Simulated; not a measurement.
**Run report: Ti, single-point calculation**

- system: Ti (1 atom in the cell)
- method: DFT PBE, scalar-relativistic, plane waves, PAW, no spin polarisation

The structure derives from an entry of the Crystallography Open Database. It belongs to a series of runs on one base structure; here: band edges of the strained film's bulk. Figures and captions count atoms from 1; the log counts them from 0 in places.

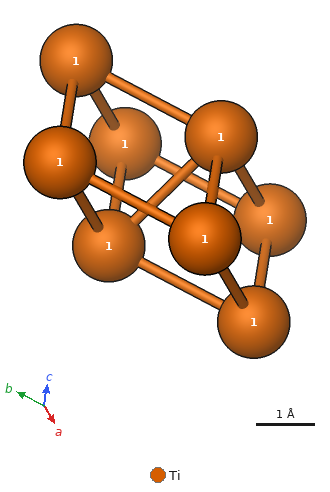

Figure 1. The structure as given in the input (ball-and-stick view of the cell of the calculation, seen at an oblique angle; atoms are numbered from 1 in the order of the input). An atom can appear more than once, as a periodic image.

Key numbers:

- outcome: converged
- space group (tolerance 0.01 Å): Fmmm (69)
- electrons treated: 12
- free energy: −2499.5565 eV
- Fermi energy: 13.016 eV
- gap on the k-point mesh: none (metallic)
- pressure: −1.39 GPa
- largest force (length of the vector): under 0.001 eV/Å
- hardware: 1 thread of Arm Neoverse V1, 24 GiB of memory available, shared host
- wall time: 7 s
- peak memory: 0.4 GiB

Input file:
```yaml
crystal:
  lattice:
    - [2.8741561092, -4.08e-08, -0.0004075318]
    - [-0.9580520749, 2.7097803531, -0.0004075318]
    - [0.9577330683, 1.3544390944, 2.2450382118]
  atoms:
    - { symbol: Ti, position: [0.0, 0.0, 0.0] }
basis:
  ecutwfc: 420
kpoints:
  mp_grid: { grid: [13, 13, 15] }
hamiltonian:
  xc: pbe
scf:
  occupations: { method: gaussian, width: 0.1 }
output:
  forces: true
  stress: true
  eigenvalues: true
```

Command:
```bash
dft run input.yaml --threads 1 --pin off --max-ram 2560MiB --backend cpu --events-out ev --progress --plain --runs-dir out
```

Output:
```
Engine: dft, aarch64-unknown-linux-gnu
Pseudopotentials: kind: paw
Pseudopotential: Ti, paw, valence charge 12, recommended cutoff 420 eV (normal), Ti.paw
Functional definition: PBE
  parameter kappa = 0.804
  parameter beta = 0.06672455060314922
  exchange = pbe_x(kappa = kappa, mu = beta*pi^2/3)
  correlation = pbe_c(beta = beta)
Crystal: 1 atoms, lattice volume = 17.488 Å³
Basis set: ecut = 420 eV, 353 PW (Γ), exchange–correlation on 40×40×40 points (8 copies of the dense FFT grid, shifted against one another)
Bands: 10, of which v1, the nominal top of the filled ones, is band 6 counted from 1 (5 counted from 0)
Symmetry: 4 space group operations
Space group: C2/m (ITA 12), of the structure as read, at distance tolerance 2.6e-5 Å
k-points: 686 of 2535
Non-local potential: Ti, projectors of the file, l = 0: 3, l = 1: 2, l = 2: 3, l = 3: 1
PAW form: soft (Blöchl's): semilocal exchange-correlation on the pseudo side does not see the compensation charge
PAW one-centre angular grid: Ti, 590 points (default); XC on 64 Gauss nodes
Initial density: superposition of atomic densities (neutral atoms: chi_scale 0, normalization atom), corrected by the library's trained network
Initial wavefunctions: pseudopotential atomic-orbital guess
Functional: x = pbe(κ = 0.804, μ = 0.2195149727645171), c = pbe(β = 0.06672455060314922)
SCF iter   1: F=—  HF=-2499.556796 eV  |F-HF|=—  |Δ(HF+E_count)|=         —  Δρ=2.53e-3  dr2=8.87e-4  ethr=1.77e-3  ⟨swp⟩=4.4  Hψ=36591  notcnv=0
preconditioner: auto → none  [metal: Δε(μ)=0.000 eV  Ē_g=4.090 eV  σ=0.100 eV  W_gap=0.00  n_scr=0 (ndim 8)  ℏωp=17.8 eV  f_vac=0.000  D(μ)=2.33/eV (n_scr^D=42)]
SCF iter   2: F=—  HF=-2499.556485 eV  |F-HF|=—  |Δ(HF+E_count)|=   3.12e-4  Δρ=1.14e-3  dr2=1.06e-4  ethr=7.39e-6  ⟨swp⟩=1.8  Hψ=15031  notcnv=0
SCF iter   3: F=—  HF=-2499.556482 eV  |F-HF|=—  |Δ(HF+E_count)|=   3.07e-6  Δρ=4.52e-4  dr2=1.34e-5  ethr=8.86e-7  ⟨swp⟩=2.1  Hψ=10044  notcnv=0
SCF iter   4: F=—  HF=-2499.556494 eV  |F-HF|=—  |Δ(HF+E_count)|=   1.24e-5  Δρ=1.96e-4  dr2=2.43e-6  ethr=1.12e-7  ⟨swp⟩=1.3  Hψ=7389  notcnv=0
iter 5 did not close the SCF: its close was put off for the readings that it lacked (scf_convergence_deferred on its scf_iter line)
SCF iter   5: F=-2499.556497 eV  HF=-2499.556496 eV  |F-HF|=9.39e-8  |Δ(HF+E_count)|=   2.43e-6  Δρ=3.83e-5  dr2=8.75e-8  ethr=2.02e-8  ⟨swp⟩=2.0  Hψ=7904  notcnv=0
SCF iter   6: F=-2499.556497 eV  HF=-2499.556497 eV  |F-HF|=9.71e-10  |Δ(HF+E_count)|=   1.10e-7  Δρ=3.35e-6  dr2=4.61e-10  ethr=7.29e-10  ⟨swp⟩=2.1  Hψ=22489  notcnv=0
SCF 1 converged in 6 iterations: F = -2499.556497 eV  dr2 = 4.61e-10
  greatest PAW one-centre occupation: 0.999 electrons in one spin orbital (limit 2), on the Ti atom at site 0 (counted from 0), in its partial waves of l = 0
SCF converged after 6 iterations
Free energy (F): -2499.556497 eV
Harris-Foulkes:  -2499.556497 eV  (|F-HF|=9.71e-10)
Internal energy: -2499.544864 eV  (E = F + TS)
E sigma→0 (E₀):  -2499.550680 eV
Entropy (-TS):   -0.011633 eV (-11.633 meV/atom)
Fermi energy:    13.016014 eV
--- Per-component energies (eV) ---
  E_band       = -158.116259
  E_kinetic    = 272.467776
  E_local      = -817.570728  (includes V_loc(G=0)·N_el)
  E_nonlocal   = 8.395289
  E_hartree    = 335.765495
  E_xc         = -97.354199
  E_vxc        = -121.788306  (∫ρ·V_xc dr)
  E_paw        = -1047.748715  (= ΣΔE_a)
  E_vpaw       = -171.151344  (= ΣTr[D̂ρ^β])
  E_aug_tail   = 0.000118  (compensation charges beyond the density's cutoff)
  E_ewald      = -1153.499901
  E_smearing   = -0.011633  (= −TS)
  E_closure    = -0.000000  (closes the sum)
  Σ components = -2499.556497   (vs F -2499.556497, Δ=0.00e0)
--- Forces (eV/Å), atoms counted from 1 ---
  atom   1  Ti     0.00000000     0.00000000     0.00000000
  max |Σ_I F_I| component: 1.23e-32 eV/Å
--- Stress (GPa, compression-positive) ---
       -2.409037       0.973918      -0.010918
        0.973918      -1.720373      -0.015440
       -0.010918      -0.015440      -0.036533
  P = ⅓ Tr σ = -1.3886 GPa (-13.886 kbar)
--- Band table (eV; the first three rows and the last of 686) ---
  k-point 0: bands = ["-43.4858", "-19.3910", "-19.3609", "-19.3354", "7.1065", "13.7351", "14.0740", "14.1728", "15.6649", "15.8696"]
  k-point 1: bands = ["-43.4793", "-19.3910", "-19.3724", "-19.3677", "7.2670", "13.8555", "14.0791", "14.0908", "15.6648", "15.7544"]
  k-point 2: bands = ["-43.4612", "-19.4583", "-19.4044", "-19.3913", "7.7315", "13.8668", "14.0483", "14.2077", "15.5068", "15.6707"]
  k-point 685: bands = ["-43.2666", "-19.8531", "-19.8332", "-19.7591", "10.9468", "11.0190", "16.6013", "16.7175", "17.0199", "21.1862"]
```

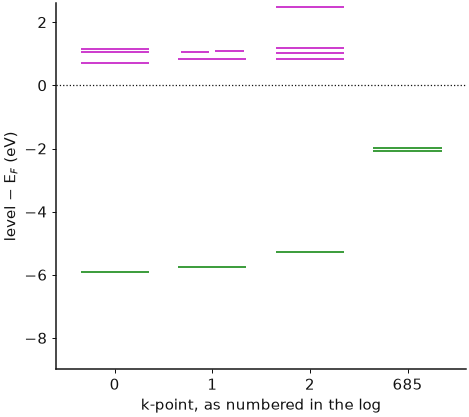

Figure 2. Kohn–Sham levels near the Fermi level (dotted) at the few k-points that the log prints; levels within 0.02 eV of each other stand side by side. The system is metallic on the full mesh.
